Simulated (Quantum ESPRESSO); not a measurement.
# FeCo (Wairauite): where do free moments turn?

Aim: see whether a non-collinear arrangement of the moments of FeCo (Wairauite) lies under the collinear ones.

Calculated with Quantum ESPRESSO 7.5; LDA; plane waves with GBRV 1.5 LDA potentials, no spin-orbit coupling.

**1. Set-up**

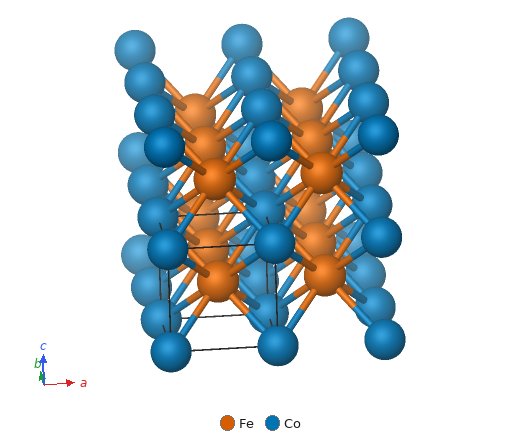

The starting structure, seen slightly off an axis (iron orange, cobalt blue). 2×3×2 cells are drawn. Some periodic images of atoms are drawn too.

The cell comes from the Crystallography Open Database.

The settings of this session are cheaper than careful work needs (see the inputs), so it shows what such settings give, not the properties of the crystal.

**2. Start 1: collinear parallel**

File pw.in:

```
&CONTROL
  calculation = 'scf'
  prefix = 'pwscf'
  outdir = './tmp'
  pseudo_dir = './pseudo'
  disk_io = 'nowf'
/
&SYSTEM
  ibrav = 0
  nat = 2
  ntyp = 2
  ecutwfc = 30
  ecutrho = 210
  nbnd = 48
  occupations = 'smearing'
  smearing = 'fd'
  degauss = 0.00734986
  noncolin = .true.
  starting_magnetization(1) = 0.175
  angle1(1) = 0
  angle2(1) = 0
  starting_magnetization(2) = 0.1176
  angle1(2) = 0
  angle2(2) = 0
/
&ELECTRONS
  conv_thr = 2d-08
  electron_maxstep = 150
  mixing_beta = 0.3
/
ATOMIC_SPECIES
Fe     55.8450 fe_lda_v1.5.uspp.F.UPF
Co     58.9332 co_lda_v1.2.uspp.F.UPF
CELL_PARAMETERS angstrom
   2.8570000000    0.0000000000    0.0000000000
   0.0000000000    2.8570000000    0.0000000000
   0.0000000000    0.0000000000    2.8570000000
ATOMIC_POSITIONS crystal
Fe      0.5000000000    0.5000000000    0.5000000000
Co      0.0000000000    0.0000000000    0.0000000000
K_POINTS automatic
6 6 6 0 0 0
```

On the command line:

```
$ OMP_NUM_THREADS=1 mpirun -n 4 pw.x -nk 4 -in pw.in > pw.out
```

Output:

```text
Program PWSCF v.7.5 starts

     Message from routine setup:
     using ibrav=0 with symmetry is DISCOURAGED, use correct ibrav instead

     K-points division:     npool     =       4
     Subspace diagonalization in iterative solution of the eigenvalue problem:

     bravais-lattice index     =            0
     lattice parameter (alat)  =       5.3989  a.u.
     unit-cell volume          =     157.3719 (a.u.)^3
     number of atoms/cell      =            2
     number of atomic types    =            2
     number of electrons       =        33.00
     number of Kohn-Sham states=           48
     kinetic-energy cutoff     =      30.0000  Ry
     charge density cutoff     =     210.0000  Ry
     scf convergence threshold =      2.0E-08
     mixing beta               =       0.3000
     number of iterations used =            8  plain     mixing
     Exchange-correlation= SLA  PZ   NOGX NOGC
                           (   1   1   0   0   0   0   0)
     Noncollinear calculation without spin-orbit

     celldm(1)=   5.398948  celldm(2)=   0.000000  celldm(3)=   0.000000
     celldm(4)=   0.000000  celldm(5)=   0.000000  celldm(6)=   0.000000

     crystal axes: (cart. coord. in units of alat)
               a(1) = (   1.000000   0.000000   0.000000 )
               a(2) = (   0.000000   1.000000   0.000000 )
               a(3) = (   0.000000   0.000000   1.000000 )

     reciprocal axes: (cart. coord. in units 2 pi/alat)
               b(1) = (  1.000000  0.000000  0.000000 )
               b(2) = (  0.000000  1.000000  0.000000 )
               b(3) = (  0.000000  0.000000  1.000000 )

     PseudoPot. # 1 for Fe read from file:
     fe_lda_v1.5.uspp.F.UPF
     Pseudo is Ultrasoft + core correction, Zval = 16.0

     PseudoPot. # 2 for Co read from file:
     co_lda_v1.2.uspp.F.UPF
     Pseudo is Ultrasoft + core correction, Zval = 17.0

     atomic species   valence    mass     pseudopotential
     Fe               16.00    55.84500     Fe( 1.00)
     Co               17.00    58.93320     Co( 1.00)

     16 Sym. Ops., with inversion, found

   Cartesian axes

     site n.     atom                  positions (alat units)
         1        Fe     tau(   1) = (   0.5000000   0.5000000   0.5000000  )
         2        Co     tau(   2) = (   0.0000000   0.0000000   0.0000000  )

     number of k points=    40  Fermi-Dirac smearing, width (Ry)=  0.0073
                       cart. coord. in units 2pi/alat
        k(    1) = (   0.0000000   0.0000000   0.0000000), wk =   0.0046296
        k(    2) = (   0.0000000   0.0000000   0.1666667), wk =   0.0092593
        k(    3) = (   0.0000000   0.0000000   0.3333333), wk =   0.0092593
        k(    4) = (   0.0000000   0.0000000  -0.5000000), wk =   0.0046296
        k(    5) = (   0.0000000   0.1666667   0.1666667), wk =   0.0370370
        [... 35 further k-points ...]

     Dense  grid:     8217 G-vectors     FFT dimensions: (  25,  25,  25)

     Smooth grid:     3431 G-vectors     FFT dimensions: (  20,  20,  20)

     Check: negative core charge=   -0.000049
     Generating pointlists ...
     new r_m :   0.3572 (alat units)  1.9287 (a.u.) for type    1
     new r_m :   0.3572 (alat units)  1.9287 (a.u.) for type    2

     Initial potential from superposition of free atoms

     starting charge      31.0000, renormalised to      33.0000

 ==============================================================================
     atom number    1 relative position :    0.5000   0.5000   0.5000
     charge :    14.526989  (integrated on a sphere of radius 0.357)
     magnetization :          0.000000    0.000000    2.531624
     magnetization/charge:    0.000000    0.000000    0.174270
     polar coord.: r, theta, phi [deg] :     2.531624    0.000000  360.000000

 ==============================================================================

 ==============================================================================
     atom number    2 relative position :    0.0000   0.0000   0.0000
     charge :    16.173002  (integrated on a sphere of radius 0.357)
     magnetization :          0.000000    0.000000    1.918413
     magnetization/charge:    0.000000    0.000000    0.118618
     polar coord.: r, theta, phi [deg] :     1.918413    0.000000  360.000000

 ==============================================================================
     Starting wfcs are   52 randomized atomic wfcs

     Self-consistent Calculation

     iteration #  1     ecut=    30.00 Ry     beta= 0.30
     Davidson diagonalization with overlap
     ethr =  1.00E-02,  avg # of iterations =  3.1

     total energy              =    -540.56907959 Ry
     estimated scf accuracy    <      24.24631911 Ry

     total magnetization       =    -0.00     0.00     1.34 Bohr mag/cell
     absolute magnetization    =     1.37 Bohr mag/cell

     iteration #  2     ecut=    30.00 Ry     beta= 0.30
     Davidson diagonalization with overlap
     ethr =  1.00E-02,  avg # of iterations =  3.0

     total energy              =    -547.06875115 Ry
     estimated scf accuracy    <      36.35756657 Ry

     total magnetization       =    -0.00    -0.00     0.67 Bohr mag/cell
     absolute magnetization    =     0.68 Bohr mag/cell

     [... further iterations left out ...]

     iteration # 21     ecut=    30.00 Ry     beta= 0.30
     Davidson diagonalization with overlap
     ethr =  1.56E-09,  avg # of iterations =  1.0

     total energy              =    -548.57992577 Ry
     estimated scf accuracy    <       0.00000008 Ry

     total magnetization       =    -0.00     0.00     4.65 Bohr mag/cell
     absolute magnetization    =     4.77 Bohr mag/cell

     iteration # 22     ecut=    30.00 Ry     beta= 0.30
     Davidson diagonalization with overlap
     ethr =  2.31E-10,  avg # of iterations =  2.0

 ==============================================================================
     atom number    1 relative position :    0.5000   0.5000   0.5000
     charge :    14.359218  (integrated on a sphere of radius 0.357)
     magnetization :          0.000000   -0.000000    2.815110
     magnetization/charge:    0.000000   -0.000000    0.196049
     polar coord.: r, theta, phi [deg] :     2.815110    0.000000  360.000000

 ==============================================================================

 ==============================================================================
     atom number    2 relative position :    0.0000   0.0000   0.0000
     charge :    15.548648  (integrated on a sphere of radius 0.357)
     magnetization :          0.000000   -0.000000    1.857222
     magnetization/charge:    0.000000   -0.000000    0.119446
     polar coord.: r, theta, phi [deg] :     1.857222    0.000000  360.000000

 ==============================================================================

     End of self-consistent calculation

     [... lines left out ...]
     the Fermi energy is    17.2353 ev

!    total energy              =    -548.57992579 Ry
     estimated scf accuracy    <          7.5E-10 Ry
     smearing contrib. (-TS)   =      -0.00354958 Ry
     internal energy E=F+TS    =    -548.57637622 Ry

     The total energy is F=E-TS. E is the sum of the following terms:
     one-electron contribution =    -278.33154209 Ry
     hartree contribution      =     157.99222953 Ry
     xc contribution           =     -61.02099420 Ry
     ewald contribution        =    -367.21606946 Ry

     total magnetization       =     0.00     0.00     4.65 Bohr mag/cell
     absolute magnetization    =     4.77 Bohr mag/cell

     convergence has been achieved in  22 iterations

=------------------------------------------------------------------------------=
   JOB DONE.
=------------------------------------------------------------------------------=
```

The job ended after 11 s (4 MPI ranks of Arm Neoverse V2, shared host; peak memory 0.26 GiB).

Spin moment in the atom's sphere by atom:

```tsv
atom	x (μB)	y (μB)	z (μB)	size
Fe1	0.00	0.00	2.82	2.82
Co2	0.00	0.00	1.86	1.86
```

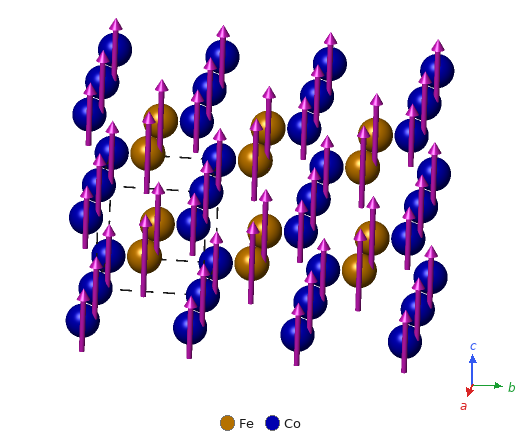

Spin moment in the atom's sphere as arrows, the longest 2.82 μB. 2×3×2 cells are drawn. Some periodic images of atoms are drawn too.

Read from the output:

| Property | Result |
| --- | --- |
| smearing term TS | 0.04829 eV |
| magnetization | 0, 0, 4.651 μB |
| absolute magnetization | 4.774 μB |
| final state | ferromagnetic |

**3. Start 2: random 2**

pw.in: that of step 2 with these lines changed.

```diff
@@ -19,7 +19,8 @@
   starting_magnetization(1) = 0.175
-  angle1(1) = 0
-  angle2(1) = 0
-  starting_magnetization(2) = 0.1176
-  angle1(2) = 0
-  angle2(2) = 0
+  angle1(1) = 116.356
+  angle2(1) = -155.895
+  starting_magnetization(2) = 0.1177
+  angle1(2) = 110.177
+  angle2(2) = 122.251
+  nosym = .true.
 /
```

Output:

```text
     [... lines left out ...]
Program PWSCF v.7.5 starts
     [... lines left out ...]
     number of atoms/cell      =            2
     [... lines left out ...]
     number of electrons       =        33.00
     number of Kohn-Sham states=           48
     kinetic-energy cutoff     =      30.0000  Ry
     charge density cutoff     =     210.0000  Ry
     scf convergence threshold =      2.0E-08
     [... lines left out ...]
     Noncollinear calculation without spin-orbit
     [... lines left out ...]
     No symmetry found
     [... lines left out ...]
     number of k points=   216  Fermi-Dirac smearing, width (Ry)=  0.0073
     [... lines left out ...]
     iteration # 26     ecut=    30.00 Ry     beta= 0.30
     [... lines left out ...]
     atom number    1 relative position :    0.5000   0.5000   0.5000
     [... lines left out ...]
     magnetization :         -2.406603   -0.575536   -1.342279
     [... lines left out ...]
     atom number    2 relative position :    0.0000   0.0000   0.0000
     [... lines left out ...]
     magnetization :         -1.587798   -0.380422   -0.885546
     [... lines left out ...]
     the Fermi energy is    17.2353 ev
!    total energy              =    -548.57992578 Ry
     estimated scf accuracy    <       0.00000002 Ry
     smearing contrib. (-TS)   =      -0.00354865 Ry
     [... lines left out ...]
     total magnetization       =    -3.98    -0.95    -2.22 Bohr mag/cell
     absolute magnetization    =     4.77 Bohr mag/cell
     convergence has been achieved in  26 iterations
```

Run time: 64 s. Hardware: 4 MPI ranks; peak memory 0.37 GiB; 4.3 min of CPU time.

Spin moment in the atom's sphere by atom:

```tsv
atom	x (μB)	y (μB)	z (μB)	size
Fe1	-2.41	-0.58	-1.34	2.82
Co2	-1.59	-0.38	-0.89	1.86
```

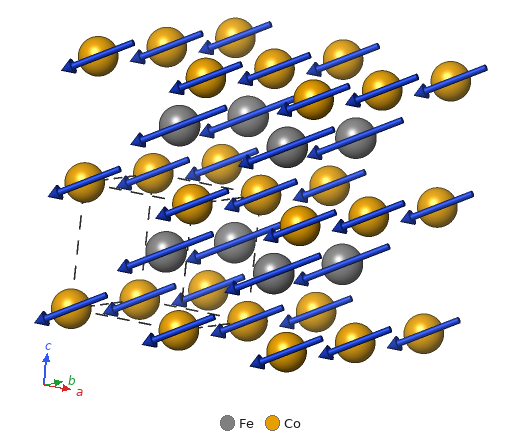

Spin moment in the atom's sphere as arrows, the longest 2.82 μB. 2×2×2 cells are drawn. Some periodic images of atoms are drawn too.

Numbers from this step:

```yaml
smearing_term_ts: 0.04828 eV
magnetization: -3.977, -0.952, -2.218 μB
absolute_magnetization: 4.774 μB
final_state: ferromagnetic
```

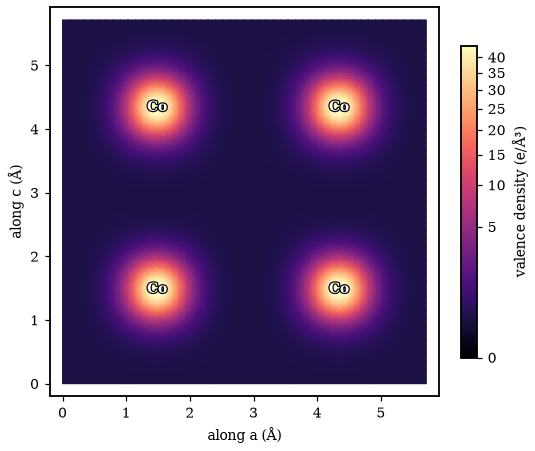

Valence density in the ac plane at fractional y = 0.000, with atoms of Co within 0.2 Å of it. It is the smooth field of the valence electrons, not physical close to the nuclei. The map starts off the cell's origin, so that atoms lie inside it. The colour scale is stretched toward low values.

**4. Start 3: two sublattices 120 degrees apart**

pw.in: that of step 3 with these lines changed.

```diff
@@ -19,8 +19,7 @@
   starting_magnetization(1) = 0.175
-  angle1(1) = 116.356
-  angle2(1) = -155.895
-  starting_magnetization(2) = 0.1177
-  angle1(2) = 110.177
-  angle2(2) = 122.251
-  nosym = .true.
+  angle1(1) = 90
+  angle2(1) = 0
+  starting_magnetization(2) = 0.1176
+  angle1(2) = 90
+  angle2(2) = 119.999
 /
```

Output:

```text
     [... lines left out ...]
Program PWSCF v.7.5 starts
     [... lines left out ...]
     number of atoms/cell      =            2
     [... lines left out ...]
     number of electrons       =        33.00
     number of Kohn-Sham states=           48
     kinetic-energy cutoff     =      30.0000  Ry
     charge density cutoff     =     210.0000  Ry
     scf convergence threshold =      2.0E-08
     [... lines left out ...]
     Noncollinear calculation without spin-orbit
     [... lines left out ...]
      4 Sym. Ops., with inversion, found
     [... lines left out ...]
     number of k points=    80  Fermi-Dirac smearing, width (Ry)=  0.0073
     [... lines left out ...]
     iteration # 27     ecut=    30.00 Ry     beta= 0.30
     [... lines left out ...]
     atom number    1 relative position :    0.5000   0.5000   0.5000
     [... lines left out ...]
     magnetization :          2.762087    0.543826    0.000000
     [... lines left out ...]
     atom number    2 relative position :    0.0000   0.0000   0.0000
     [... lines left out ...]
     magnetization :          1.822286    0.358761   -0.000000
     [... lines left out ...]
     the Fermi energy is    17.2353 ev
!    total energy              =    -548.57992579 Ry
     estimated scf accuracy    <          9.2E-09 Ry
     smearing contrib. (-TS)   =      -0.00354904 Ry
     [... lines left out ...]
     total magnetization       =     4.56     0.90     0.00 Bohr mag/cell
     absolute magnetization    =     4.77 Bohr mag/cell
     convergence has been achieved in  27 iterations
```

Elapsed: 25 s, on 4 MPI ranks; peak memory 0.29 GiB; 1.7 min of CPU time.

Spin moment in the atom's sphere by atom:

```tsv
atom	x (μB)	y (μB)	z (μB)	size
Fe1	2.76	0.54	0.00	2.82
Co2	1.82	0.36	0.00	1.86
```

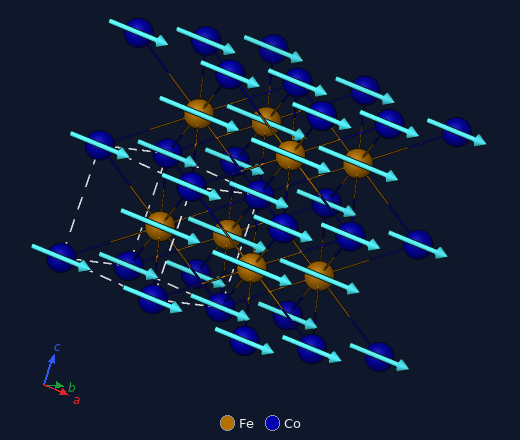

Spin moment in the atom's sphere as arrows, the longest 2.82 μB. 2×2×2 cells are drawn. Some periodic images of atoms are drawn too.

This step gave:

```
smearing term TS       : 0.04829 eV
magnetization          : 4.564, 0.899, 0 μB
absolute magnetization : 4.774 μB
final state            : ferromagnetic
```

**5. Start 4: random 1**

pw.in: that of step 4 with these lines changed.

```diff
@@ -18,8 +18,9 @@
   noncolin = .true.
-  starting_magnetization(1) = 0.175
-  angle1(1) = 90
-  angle2(1) = 0
+  starting_magnetization(1) = 0.1749
+  angle1(1) = 58.184
+  angle2(1) = 37.49
   starting_magnetization(2) = 0.1176
-  angle1(2) = 90
-  angle2(2) = 119.999
+  angle1(2) = 55.304
+  angle2(2) = -161.631
+  nosym = .true.
 /
```

Output:

```text
     [... lines left out ...]
Program PWSCF v.7.5 starts
     [... lines left out ...]
     number of atoms/cell      =            2
     [... lines left out ...]
     number of electrons       =        33.00
     number of Kohn-Sham states=           48
     kinetic-energy cutoff     =      30.0000  Ry
     charge density cutoff     =     210.0000  Ry
     scf convergence threshold =      2.0E-08
     [... lines left out ...]
     Noncollinear calculation without spin-orbit
     [... lines left out ...]
     No symmetry found
     [... lines left out ...]
     number of k points=   216  Fermi-Dirac smearing, width (Ry)=  0.0073
     [... lines left out ...]
     iteration # 39     ecut=    30.00 Ry     beta= 0.30
     [... lines left out ...]
     atom number    1 relative position :    0.5000   0.5000   0.5000
     [... lines left out ...]
     magnetization :          2.095383    1.472148    1.169117
     [... lines left out ...]
     atom number    2 relative position :    0.0000   0.0000   0.0000
     [... lines left out ...]
     magnetization :          1.382436    0.971247    0.771298
     [... lines left out ...]
     the Fermi energy is    17.2353 ev
!    total energy              =    -548.57992579 Ry
     estimated scf accuracy    <          2.8E-09 Ry
     smearing contrib. (-TS)   =      -0.00354967 Ry
     [... lines left out ...]
     total magnetization       =     3.46     2.43     1.93 Bohr mag/cell
     absolute magnetization    =     4.77 Bohr mag/cell
     convergence has been achieved in  39 iterations
```

Wall time 97 s (4 MPI ranks); peak memory 0.37 GiB; 6.5 min of CPU time.

Spin moment in the atom's sphere by atom:

```tsv
atom	x (μB)	y (μB)	z (μB)	size
Fe1	2.10	1.47	1.17	2.82
Co2	1.38	0.97	0.77	1.86
```

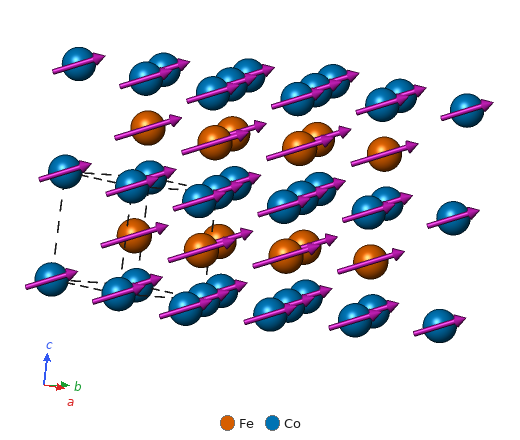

Spin moment in the atom's sphere as arrows, the longest 2.82 μB. 2×3×2 cells are drawn. Some periodic images of atoms are drawn too.

Read from the output:

- smearing term TS: 0.04830 eV
- magnetization: 3.462, 2.432, 1.932 μB
- absolute magnetization: 4.774 μB
- final state: ferromagnetic

**6. An input with a fault**

As a test, an input with a fault in it is run.

pw.in: that of step 5 with these lines changed.

```diff
@@ -13,3 +13,3 @@
   ecutrho = 210
-  nbnd = 48
+  nbnd = 26
   occupations = 'smearing'
@@ -17,10 +17,5 @@
   degauss = 0.00734986
-  noncolin = .true.
-  starting_magnetization(1) = 0.1749
-  angle1(1) = 58.184
-  angle2(1) = 37.49
+  nspin = 2
+  starting_magnetization(1) = 0.175
   starting_magnetization(2) = 0.1176
-  angle1(2) = 55.304
-  angle2(2) = -161.631
-  nosym = .true.
 /
@@ -28,4 +23,5 @@
   conv_thr = 2d-08
-  electron_maxstep = 150
-  mixing_beta = 0.3
+  electron_maxstep = 60
+  mixing_beta = 0.003
+  mixing_ndim = 1
 /
```

Output:

```text
     [... lines left out ...]
Program PWSCF v.7.5 starts
     [... lines left out ...]
     number of atoms/cell      =            2
     [... lines left out ...]
     number of electrons       =        33.00
     number of Kohn-Sham states=           26
     kinetic-energy cutoff     =      30.0000  Ry
     charge density cutoff     =     210.0000  Ry
     scf convergence threshold =      2.0E-08
     [... lines left out ...]
     48 Sym. Ops., with inversion, found
     [... lines left out ...]
     number of k points=    20  Fermi-Dirac smearing, width (Ry)=  0.0073
     [... lines left out ...]
     iteration # 60     ecut=    30.00 Ry     beta= 0.00
     [... lines left out ...]
     estimated scf accuracy    <       0.00780128 Ry
     total magnetization       =     4.57 Bohr mag/cell
     absolute magnetization    =     4.71 Bohr mag/cell
     [... lines left out ...]
     convergence NOT achieved after  60 iterations: stopping
[key lines of the parts left out:]
total energy              =    -548.58112145 Ry
```

The job ended after 7.6 s (4 MPI ranks; peak memory 0.22 GiB).

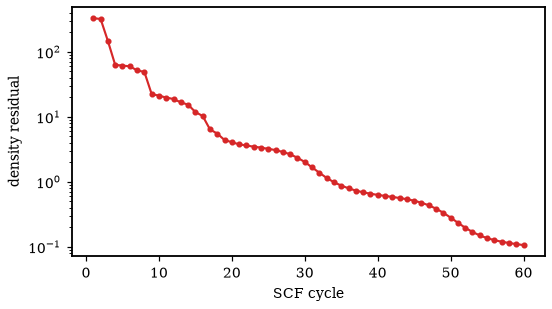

Residual by cycle in this run.

No converged result was reached; the numbers in the log don't describe the system.

After 60 cycles the residual stands at 0.11, still falling. The cap of 60 cycles in the input ended the loop.

The fault put into the input: mixing far too weak.

**7. The textures together**

Textures, by row:

```tsv
start	final state	energy over the lowest (meV a seeded atom)	smallest moment (μB)	largest moment (μB)	net moment (μB a cell)	angles to the first moment (degrees)
collinear parallel	ferromagnetic	0	1.857	2.815	4.651	0
random 2	ferromagnetic	0	1.857	2.815	4.652	0
two sublattices 120 degrees apart	ferromagnetic	0	1.857	2.815	4.651	0
random 1	ferromagnetic	0	1.857	2.815	4.651	0
```

**8. Results**

```
lowest start    : collinear parallel, random 2, two sublattices 120 degrees apart and random 1
its final state : ferromagnetic
its moments     : 1.86 to 2.82 μB
its net moment  : 4.65 μB a cell
```

In words: No finished start ends non-collinear. The mesh is coarse, so differences of some ten meV can be noise where moments are itinerant. Without spin–orbit coupling only the angles between moments matter. The cell holds only so many moments, so longer spirals cannot form in it. Energies are free energies at an electronic temperature of 1160 K, which lowers moments and differences where the moments are itinerant. The cutoff lies under the 40 Ry that these files are usually run at.

[Logs and program files are shortened in this print: banners, set-up blocks, solver, clock and traceback lines can be left out without a mark of their own.]

[Logs are printed without paths, hosts, clocks, repeated set-up lines and the standing remarks that a program may print on its own settings, such as how far it seeks lower states.]

[Hosts, paths, dates, database ids (printed as entryN), source tags and the programs' standing remarks are cut or masked in the printed files.]

[Where a cell is said to come from a database of computed structures, the database is the Materials Project.]
